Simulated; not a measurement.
**CHGe (quartet): correlated methods under varied settings**

What do other methods and options give for CHGe (quartet) at this geometry, and how long do they take?

The runs use an electronic-structure code, Gaussian basis; the settings change from run to run.

21 further runs of the same task are left out: 9 that didn't finish, 12 set aside as unsound or not needed.

## Step 1: The system

The geometry is a PBE0/def2-TZVP stationary point (not a proven minimum). No spin-orbit coupling is included. The filled d shell of Ge may be among the frozen orbitals whatever the setting's name suggests; the logs give the count.

3 atoms, charge 0, spin multiplicity 4.

Atoms are counted from 1 here; the program's logs count them from 0.

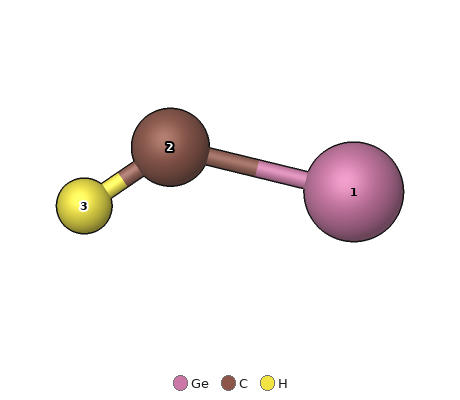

The geometry (germanium pink, carbon brown, hydrogen yellow); atoms are numbered from 1 in the order of the file.

Coordinates:

```xyz
3

Ge    0.0000    0.0140    0.3105
C     0.0000   -0.1369   -1.6710
H     0.0000    0.6198   -2.4658
```

## Step 2: MRCISD+Q(7,5)/cc-pVDZ

in.yaml reads:

```yaml
crystal:
  periodic: [false, false, false]
  atoms:
    - {symbol: Ge, position_ang: [0.000000, 0.014036, 0.310508]}
    - {symbol: C, position_ang: [0.000000, -0.136900, -1.670999]}
    - {symbol: H, position_ang: [0.000000, 0.619772, -2.465821]}
basis:
  gaussian: {orbitals: cc-pVDZ}
magnetization: {spin_polarized: false, initial_magnetization: 3}
correlation: {method: fic_mrcisd_q, electrons: outside_noble_gas, active_space: {window: {electrons: 7, orbitals: 5}}}
scf: {lower_state_search: full}
```

Launch:

```bash
$ dft run in.yaml --threads 1 --pin off --events-out ev --progress --plain --max-ram 2393MiB
```

The log of the run, cut to the lines that bear on the results:

```text
Functional definition: HF
  name "HF"
  cite "Fock, Z. Phys. 61, 126 (1930) doi:10.1007/BF01340294"
  parent pbe
[...]
506 factors; integrals over basis functions are off by at most 6.6e-4 eV
[...]
mean field -57515.16442196 eV, -2113.6433073285 hartree, gradient 4.1e-6 eV, S^2 3.750000; 15 other end points of the search recorded, 0 dependent functions left out
reference -57515.16442196 eV, -2113.6433073285 hartree; 21, 18 occupied and 25, 28 virtual orbitals, 506 factors
state -57515.16836314 eV, -2113.6434521641 hartree
contracted CI cycle   1: correlation 0.00000000 eV, 0.0000000000 hartree, residual 1.63e1 eV
contracted CI cycle   2: correlation -4.32887084 eV, -0.1590830690 hartree, residual 2.91e0 eV
contracted CI cycle   3: correlation -4.51549925 eV, -0.1659415366 hartree, residual 8.27e-1 eV
contracted CI cycle   4: correlation -4.53235483 eV, -0.1665609679 hartree, residual 3.08e-1 eV
contracted CI cycle   5: correlation -4.53459970 eV, -0.1666434654 hartree, residual 1.05e-1 eV
contracted CI cycle   6: correlation -4.53484878 eV, -0.1666526187 hartree, residual 3.96e-2 eV
contracted CI cycle   7: correlation -4.53488307 eV, -0.1666538790 hartree, residual 1.63e-2 eV
contracted CI cycle   8: correlation -4.53488944 eV, -0.1666541130 hartree, residual 6.54e-3 eV
contracted CI cycle   9: correlation -4.53489043 eV, -0.1666541495 hartree, residual 2.56e-3 eV
contracted CI cycle  10: correlation -4.53489058 eV, -0.1666541550 hartree, residual 9.90e-4 eV
state -57515.16836314 eV, -2113.6434521641 hartree; corrected -57520.15674388 eV, -2113.8267717752 hartree
Total energy: -57520.15674388 eV, -2113.8267717752 hartree
```

Run time: 4.8 s. Hardware: 1 thread of Arm Neoverse V2, shared host.

From the report: 6 determinants; active occupations 2.00, 2.00, 1.00, 1.00, 1.00.

## Step 3: BCCD on UHF/def2-mTZVP

in.yaml reads:

```yaml
crystal:
  periodic: [false, false, false]
  atoms:
    - {symbol: Ge, position_ang: [0.000000, 0.014036, 0.310508]}
    - {symbol: C, position_ang: [0.000000, -0.136900, -1.670999]}
    - {symbol: H, position_ang: [0.000000, 0.619772, -2.465821]}
basis:
  gaussian: {orbitals: def2-mTZVP}
magnetization: {spin_polarized: true, initial_magnetization: 3}
correlation: {method: bccd, electrons: outside_noble_gas}
scf: {lower_state_search: off}
```

The command is unchanged.

The log of the run, cut to the lines that bear on the results:

```text
Functional definition: HF
  name "HF"
  cite "Fock, Z. Phys. 61, 126 (1930) doi:10.1007/BF01340294"
  parent pbe
[...]
548 factors; integrals over basis functions are off by at most 1.2e-3 eV
[...]
mean field -57516.32569656 eV, -2113.6859833827 hartree, gradient 4.4e-6 eV, S^2 3.778255; 0 other end points of the search recorded, 0 dependent functions left out
15 core orbitals not correlated: weight in the atoms' cores, before any rotation towards them, 0.999 or more for the frozen orbitals, at most 0.001 for the correlated occupied ones
reference -57516.32569656 eV, -2113.6859833827 hartree; 6, 3 occupied and 37, 40 virtual orbitals, 548 factors
second order -3.75021231 eV of doubles, -0.00000000 eV of singles
cycle   1  -4.31556071 eV  change   -5.7e-1 eV  update   6.9e-2
[...]
cycle  14  -4.58137178 eV  change    3.1e-6 eV  update   2.8e-6
Total energy: -57520.90706834 eV, -2113.8543456903 hartree
Checks for a lower state left out: stability, starts, cluster_reference, orbital_swaps, neighbouring_geometries, increment
```

It took 1.1 s on 1 thread of Arm Neoverse V2, shared host.

From the report: ⟨S²⟩ of the determinant 3.778 (pure quartet: 3.75); correlation -4.5814 eV; largest double amplitude 0.05.

## Step 4: CCSDT on ROHF/6-31G*

in.yaml reads:

```yaml
crystal:
  periodic: [false, false, false]
  atoms:
    - {symbol: Ge, position_ang: [0.000000, 0.014036, 0.310508]}
    - {symbol: C, position_ang: [0.000000, -0.136900, -1.670999]}
    - {symbol: H, position_ang: [0.000000, 0.619772, -2.465821]}
basis:
  gaussian: {orbitals: "6-31G*"}
magnetization: {spin_polarized: false, initial_magnetization: 3}
correlation: {method: ccsdt, electrons: outside_noble_gas, diis_vectors: 4}
scf: {lower_state_search: off}
```

Same command.

The log of the run, cut to the lines that bear on the results:

```text
Functional definition: HF
  name "HF"
  cite "Fock, Z. Phys. 61, 126 (1930) doi:10.1007/BF01340294"
  parent pbe
[...]
839 factors; integrals over basis functions are off by at most 1.7e-7 eV
[...]
mean field -57508.11147200 eV, -2113.3841161980 hartree, gradient 3.0e-6 eV, S^2 3.750000; 0 other end points of the search recorded, 0 dependent functions left out
15 core orbitals not correlated: weight in the atoms' cores, before any rotation towards them, 1.000 or more for the frozen orbitals, at most 0.000 for the correlated occupied ones
reference -57508.11147200 eV, -2113.3841161980 hartree; 6, 3 occupied and 31, 34 virtual orbitals, 839 factors
second order -3.69165090 eV of doubles, -0.11201901 eV of singles
cycle   1  -4.37240943 eV  change   -5.7e-1 eV  update   7.4e-2
[...]
cycle  22  -4.80585818 eV  change   -4.1e-7 eV  update   6.8e-7
Total energy: -57512.91733018 eV, -2113.5607282286 hartree
Checks for a lower state left out: stability, starts, cluster_reference, orbital_swaps, neighbouring_geometries, increment
```

Wall time 7 s (1 thread of Arm Neoverse V2, shared host).

From the report: correlation -4.8059 eV; T1 0.032; largest double amplitude 0.07.

## Step 5: MP2 on ROHF/def2-SVPD

in.yaml reads:

```yaml
crystal:
  periodic: [false, false, false]
  atoms:
    - {symbol: Ge, position_ang: [0.000000, 0.014036, 0.310508]}
    - {symbol: C, position_ang: [0.000000, -0.136900, -1.670999]}
    - {symbol: H, position_ang: [0.000000, 0.619772, -2.465821]}
basis:
  gaussian: {orbitals: def2-SVPD}
magnetization: {spin_polarized: false, initial_magnetization: 3}
correlation: {method: mp2, electrons: outside_noble_gas}
scf: {lower_state_search: light}
output: {forces: true}
```

The command is unchanged.

The log of the run, cut to the lines that bear on the results:

```text
Functional definition: HF
  name "HF"
  cite "Fock, Z. Phys. 61, 126 (1930) doi:10.1007/BF01340294"
  parent pbe
[...]
653 factors; integrals over basis functions are off by at most 1.0e-3 eV
[...]
mean field -57507.95639382 eV, -2113.3784171799 hartree, gradient 2.8e-6 eV, S^2 3.750000; 10 other end points of the search recorded, 0 dependent functions left out
[...]
15 core orbitals not correlated: weight in the atoms' cores, before any rotation towards them, 0.999 or more for the frozen orbitals, at most 0.000 for the correlated occupied ones
reference -57507.95639382 eV, -2113.3784171799 hartree; 6, 3 occupied and 45, 48 virtual orbitals, 653 factors
second order -4.02778238 eV of doubles, -0.11883536 eV of singles
[...]
Total energy: -57512.10301155 eV, -2113.5308025711 hartree
Atom 0 at     0.000000     0.014036     0.310508 Å, force     0.000000    -0.005617     0.206391 eV/Å
Atom 1 at     0.000000    -0.136900    -1.670999 Å, force    -0.000000    -0.055232    -0.086607 eV/Å
Atom 2 at     0.000000     0.619772    -2.465821 Å, force     0.000000     0.060849    -0.119784 eV/Å
Dipole moment:     0.000000     0.076800    -0.088960 e Å
```

It took 6.5 s on 1 thread of Arm Neoverse V2, shared host.

## Step 6: CCSD on UHF/cc-pVDZ

in.yaml reads:

```yaml
crystal:
  periodic: [false, false, false]
  atoms:
    - {symbol: Ge, position_ang: [0.000000, 0.014036, 0.310508]}
    - {symbol: C, position_ang: [0.000000, -0.136900, -1.670999]}
    - {symbol: H, position_ang: [0.000000, 0.619772, -2.465821]}
basis:
  gaussian: {orbitals: cc-pVDZ, point_charges: [{charge: -1.00, position_ang: [3.805, -0.675, 0.948]}]}
magnetization: {spin_polarized: true, initial_magnetization: 3}
correlation: {method: ccsd, electrons: outside_noble_gas}
```

Same command.

The log of the run, cut to the lines that bear on the results:

```text
Functional definition: HF
  name "HF"
  cite "Fock, Z. Phys. 61, 126 (1930) doi:10.1007/BF01340294"
  parent pbe
[...]
506 factors; integrals over basis functions are off by at most 5.7e-4 eV
[...]
mean field -57515.67891688 eV, -2113.6622146679 hartree, gradient 5.6e-6 eV, S^2 3.783502; 11 other end points of the search recorded, 0 dependent functions left out
determinant -57515.67891688 eV, -2113.6622146679 hartree, with singles and doubles -57520.30162219 eV, -2113.8320959546 hartree
determinant -57515.11704677 eV, -2113.6415663221 hartree, with singles and doubles -57519.69872893 eV, -2113.8099400361 hartree
determinant -57513.11025779 eV, -2113.5678181877 hartree, with singles and doubles -57517.78984343 eV, -2113.7397897877 hartree
determinant -57512.98653435 eV, -2113.5632714350 hartree, with singles and doubles -57517.87073450 eV, -2113.7427624800 hartree
determinant -57512.73086806 eV, -2113.5538758721 hartree, with singles and doubles -57517.21214931 eV, -2113.7185599204 hartree
determinant -57512.38681259 eV, -2113.5412320669 hartree, with singles and doubles -57517.39681378 eV, -2113.7253462147 hartree
15 core orbitals not correlated: weight in the atoms' cores, before any rotation towards them, 0.999 or more for the frozen orbitals, at most 0.000 for the correlated occupied ones
reference -57515.67891688 eV, -2113.6622146679 hartree; 6, 3 occupied and 25, 28 virtual orbitals, 506 factors
second order -3.72122232 eV of doubles, -0.00000000 eV of singles
cycle   1  -4.62262750 eV  change    7.8e-5 eV  update   2.3e-3
[...]
cycle  11  -4.62450996 eV  change   -8.7e-7 eV  update   8.9e-6
Total energy: -57520.30342684 eV, -2113.8321622743 hartree
```

Run time: 3.5 s. Hardware: 1 thread of Arm Neoverse V2, shared host.

From the report: ⟨S²⟩ of the determinant 3.784 (pure quartet: 3.75); correlation -4.6245 eV; T1 0.029; largest double amplitude 0.05.

## Step 7: CCSD on ROHF/cc-pVDZ

in.yaml reads:

```yaml
crystal:
  periodic: [false, false, false]
  atoms:
    - {symbol: Ge, position_ang: [0.000000, 0.014036, 0.310508]}
    - {symbol: C, position_ang: [0.000000, -0.136900, -1.670999]}
    - {symbol: H, position_ang: [0.000000, 0.619772, -2.465821]}
basis:
  gaussian: {orbitals: cc-pVDZ}
magnetization: {spin_polarized: false, initial_magnetization: 3}
correlation: {method: ccsd, electrons: valence}
accuracy: high
```

The command is unchanged.

The log of the run, cut to the lines that bear on the results:

```text
Functional definition: HF
  name "HF"
  cite "Fock, Z. Phys. 61, 126 (1930) doi:10.1007/BF01340294"
  parent pbe
[...]
911 factors; integrals over basis functions are off by at most 4.4e-9 eV
[...]
mean field -57515.16449993 eV, -2113.6433101936 hartree, gradient 4.7e-8 eV, S^2 3.750000; 10 other end points of the search recorded, 0 dependent functions left out
[...]
determinant -57515.16449993 eV, -2113.6433101936 hartree, with singles and doubles -57520.47765749 eV, -2113.8385651328 hartree
determinant -57514.79925564 eV, -2113.6298877137 hartree, with singles and doubles -57520.16110533 eV, -2113.8269320555 hartree
determinant -57512.15107376 eV, -2113.5325688244 hartree, with singles and doubles -57518.31537913 eV, -2113.7591028684 hartree
determinant -57515.16449993 eV, -2113.6433101936 hartree, with singles and doubles -57520.47893551 eV, -2113.8386120991 hartree
determinant -57514.79925564 eV, -2113.6298877137 hartree, with singles and doubles -57520.16576779 eV, -2113.8271033977 hartree
10 core orbitals not correlated: weight in the atoms' cores, before any rotation towards them, 1.000 or more for the frozen orbitals, at most 0.000 for the correlated occupied ones
reference -57515.16449993 eV, -2113.6433101936 hartree; 11, 8 occupied and 25, 28 virtual orbitals, 911 factors
second order -4.32225777 eV of doubles, -0.11698996 eV of singles
cycle   1  -5.31443612 eV  change   -5.4e-7 eV  update   1.7e-6
[...]
cycle  13  -5.31443651 eV  change  -9.8e-11 eV  update   2.2e-9
Total energy: -57520.47893643 eV, -2113.8386121329 hartree
```

It took 8.5 s on 1 thread of Arm Neoverse V2, shared host.

From the report: correlation -5.3144 eV; T1 0.020; largest double amplitude 0.05.

## Step 8: NEVPT2(3,10)/def2-SVP

in.yaml: that of step 7 with these lines changed.

```diff
@@ -7,5 +7,6 @@
 basis:
-  gaussian: {orbitals: cc-pVDZ}
+  gaussian: {orbitals: def2-SVP}
 magnetization: {spin_polarized: false, initial_magnetization: 3}
-correlation: {method: ccsd, electrons: valence}
-accuracy: high
+hamiltonian: {pseudopotentials: {relativity: scalar}}
+correlation: {method: sc_nevpt2, electrons: outside_noble_gas, active_space: {window: {electrons: 3, orbitals: 10}}}
+output: {forces: true}
```

Same command.

The log of the run, cut to the lines that bear on the results:

```text
Functional definition: HF
  name "HF"
  cite "Fock, Z. Phys. 61, 126 (1930) doi:10.1007/BF01340294"
  parent pbe
[...]
512 factors; integrals over basis functions are off by at most 5.0e-4 eV
[...]
mean field -57974.58430398 eV, -2130.5266765867 hartree, gradient 3.1e-6 eV, S^2 3.750000; 10 other end points of the search recorded, 0 dependent functions left out
reference -57974.58430398 eV, -2130.5266765867 hartree; 21, 18 occupied and 30, 33 virtual orbitals, 512 factors
state -57974.81084778 eV, -2130.5350019177 hartree
state -57974.81084778 eV, -2130.5350019177 hartree; corrected -57978.39922087 eV, -2130.6668721964 hartree
[...]
Total energy: -57978.39922087 eV, -2130.6668721964 hartree
Relativity: scalar
Atom 0 at     0.000000     0.014036     0.310508 Å, force     0.000000    -0.085147    -0.215596 eV/Å
Atom 1 at     0.000000    -0.136900    -1.670999 Å, force     0.000000     0.212481     0.261812 eV/Å
Atom 2 at     0.000000     0.619772    -2.465821 Å, force    -0.000000    -0.127334    -0.046217 eV/Å
Dipole moment:     0.000000     0.110836    -0.067957 e Å
```

Run time: 15 s. Hardware: 1 thread of Arm Neoverse V2, shared host.

From the report: 64 determinants; active occupations 1.00, 0.99, 0.99, 0.00, 0.00, 0.00, 0.00, 0.00, 0.00, 0.00.

## Step 9: CCSD(T) on UHF/def2-mTZVP

in.yaml reads:

```yaml
crystal:
  periodic: [false, false, false]
  atoms:
    - {symbol: Ge, position_ang: [0.000000, 0.014036, 0.310508]}
    - {symbol: C, position_ang: [0.000000, -0.136900, -1.670999]}
    - {symbol: H, position_ang: [0.000000, 0.619772, -2.465821]}
basis:
  gaussian: {orbitals: def2-mTZVP}
magnetization: {spin_polarized: true, initial_magnetization: 3}
correlation: {method: ccsd_t, electrons: outside_noble_gas}
output: {forces: true}
```

Launched as before.

The log of the run, cut to the lines that bear on the results:

```text
Functional definition: HF
  name "HF"
  cite "Fock, Z. Phys. 61, 126 (1930) doi:10.1007/BF01340294"
  parent pbe
[...]
548 factors; integrals over basis functions are off by at most 1.2e-3 eV
[...]
mean field -57516.32569656 eV, -2113.6859833827 hartree, gradient 4.4e-6 eV, S^2 3.778255; 14 other end points of the search recorded, 0 dependent functions left out
determinant -57516.32569656 eV, -2113.6859833827 hartree, with singles and doubles -57520.91384237 eV, -2113.8545946314 hartree
determinant -57516.09542457 eV, -2113.6775210431 hartree, with singles and doubles -57520.60842616 eV, -2113.8433707926 hartree
determinant -57513.99790279 eV, -2113.6004385395 hartree, with singles and doubles -57518.69165402 eV, -2113.7729307159 hartree
determinant -57513.86756856 eV, -2113.5956488450 hartree, with singles and doubles -57518.64034325 eV, -2113.7710450796 hartree
[...]
15 core orbitals not correlated: weight in the atoms' cores, before any rotation towards them, 0.999 or more for the frozen orbitals, at most 0.001 for the correlated occupied ones
reference -57516.32569656 eV, -2113.6859833827 hartree; 6, 3 occupied and 37, 40 virtual orbitals, 548 factors
second order -3.75021231 eV of doubles, -0.00000000 eV of singles
cycle   1  -4.59270625 eV  change    3.6e-7 eV  update   1.9e-6
[...]
cycle   5  -4.59270578 eV  change    7.3e-8 eV  update   8.0e-8
perturbative correction -0.14856098 eV, -0.0054595155 hartree
[...]
Total energy: -57521.06696332 eV, -2113.8602217226 hartree
Atom 0 at     0.000000     0.014036     0.310508 Å, force    -0.000000     0.025236     0.278690 eV/Å
Atom 1 at     0.000000    -0.136900    -1.670999 Å, force    -0.000000    -0.043680    -0.269812 eV/Å
Atom 2 at     0.000000     0.619772    -2.465821 Å, force     0.000000     0.018444    -0.008877 eV/Å
Dipole moment:    -0.000000     0.112084    -0.057635 e Å
```

Wall time 11 s (1 thread of Arm Neoverse V2, shared host).

From the report: ⟨S²⟩ of the determinant 3.778 (pure quartet: 3.75); correlation -4.7413 eV; T1 0.028; largest double amplitude 0.05.

## Step 10: CCSD/cc-pVDZ

in.yaml: that of step 9 with these lines changed.

```diff
@@ -7,5 +7,8 @@
 basis:
-  gaussian: {orbitals: def2-mTZVP}
+  gaussian: {orbitals: cc-pVDZ}
 magnetization: {spin_polarized: true, initial_magnetization: 3}
-correlation: {method: ccsd_t, electrons: outside_noble_gas}
+hamiltonian: {xc: {name: PBE}}
+correlation: {method: ccsd, electrons: all, diis_vectors: 2}
+accuracy: high
+scf: {lower_state_search: light}
 output: {forces: true}
```

Launched as before.

The log of the run, cut to the lines that bear on the results:

```text
Functional definition: PBE
  name "PBE"
  cite "Perdew, Burke & Ernzerhof, Phys. Rev. Lett. 77, 3865 (1996) doi:10.1103/PhysRevLett.77.3865"
  parent pbe
[...]
911 factors; integrals over basis functions are off by at most 4.4e-9 eV
[...]
mean field -57555.25487142 eV, -2115.1166041716 hartree, gradient 2.1e-8 eV, S^2 3.755574; 6 other end points of the search recorded, 0 dependent functions left out
reference -57514.62054147 eV, -2113.6233200890 hartree; 21, 18 occupied and 25, 28 virtual orbitals, 911 factors
second order -5.07883459 eV of doubles, -0.53956261 eV of singles
cycle   1  -5.82282629 eV  change   -2.1e-1 eV  update   6.9e-2
[...]
cycle  31  -6.10116642 eV  change    1.6e-9 eV  update   4.1e-9
[...]
Total energy: -57520.72170789 eV, -2113.8475338194 hartree
Atom 0 at     0.000000     0.014036     0.310508 Å, force    -0.000000     0.008408     0.213485 eV/Å
Atom 1 at     0.000000    -0.136900    -1.670999 Å, force    -0.000000    -0.298356     0.111649 eV/Å
Atom 2 at     0.000000     0.619772    -2.465821 Å, force     0.000000     0.289948    -0.325135 eV/Å
Dipole moment:    -0.000000     0.088994    -0.070262 e Å
```

Wall time 49 s (1 thread of Arm Neoverse V2, shared host); peak memory 0.39 GiB.

From the report: ⟨S²⟩ of the determinant 3.756 (pure quartet: 3.75); correlation -6.1012 eV; T1 0.015; largest double amplitude 0.05. The orbitals are Kohn-Sham ones, so correlation energy and T1 don't compare with those on Hartree-Fock orbitals.

## Step 11: All runs side by side

Where basis and cores are those of an earlier UCCSDT(Q)/cc-pVDZ run (-57520.2058 eV), and the state is the same kind, the miss against it is given.

```csv
level,correlated,functions,energy (eV),from UCCSDT(Q) (meV),time
"MRCISD+Q(7,5)/cc-pVDZ",outside noble gas,46,-57520.1567,49.0,4.8 s
BCCD on UHF/def2-mTZVP,outside noble gas,58,-57520.9071,,1.1 s
CCSDT on ROHF/6-31G*,outside noble gas,52,-57512.9173,,7 s
MP2 on ROHF/def2-SVPD,outside noble gas,66,-57512.1030,,6.5 s
CCSD on UHF/cc-pVDZ (beside a point charge),outside noble gas,46,-57520.3034,,3.5 s
CCSD on ROHF/cc-pVDZ,valence,46,-57520.4789,,8.5 s
"NEVPT2(3,10)/def2-SVP (relativity set)",outside noble gas,51,-57978.3992,,15 s
CCSD(T) on UHF/def2-mTZVP,outside noble gas,58,-57521.0670,,11 s
CCSD/cc-pVDZ (on PBE orbitals),all,46,-57520.7217,,49 s
```

## Step 12: Results

```
quantity                                 value
    runs                                     9
quickest         BCCD on UHF/def2-mTZVP, 1.1 s
 slowest  CCSD/cc-pVDZ (on PBE orbitals), 49 s
```

In words: Total energies in different bases, with other cores or another treatment of relativity can't be set against each other. CCSD/cc-pVDZ (on PBE orbitals) took 43 times as long as BCCD on UHF/def2-mTZVP; the jobs differ in more than the method.
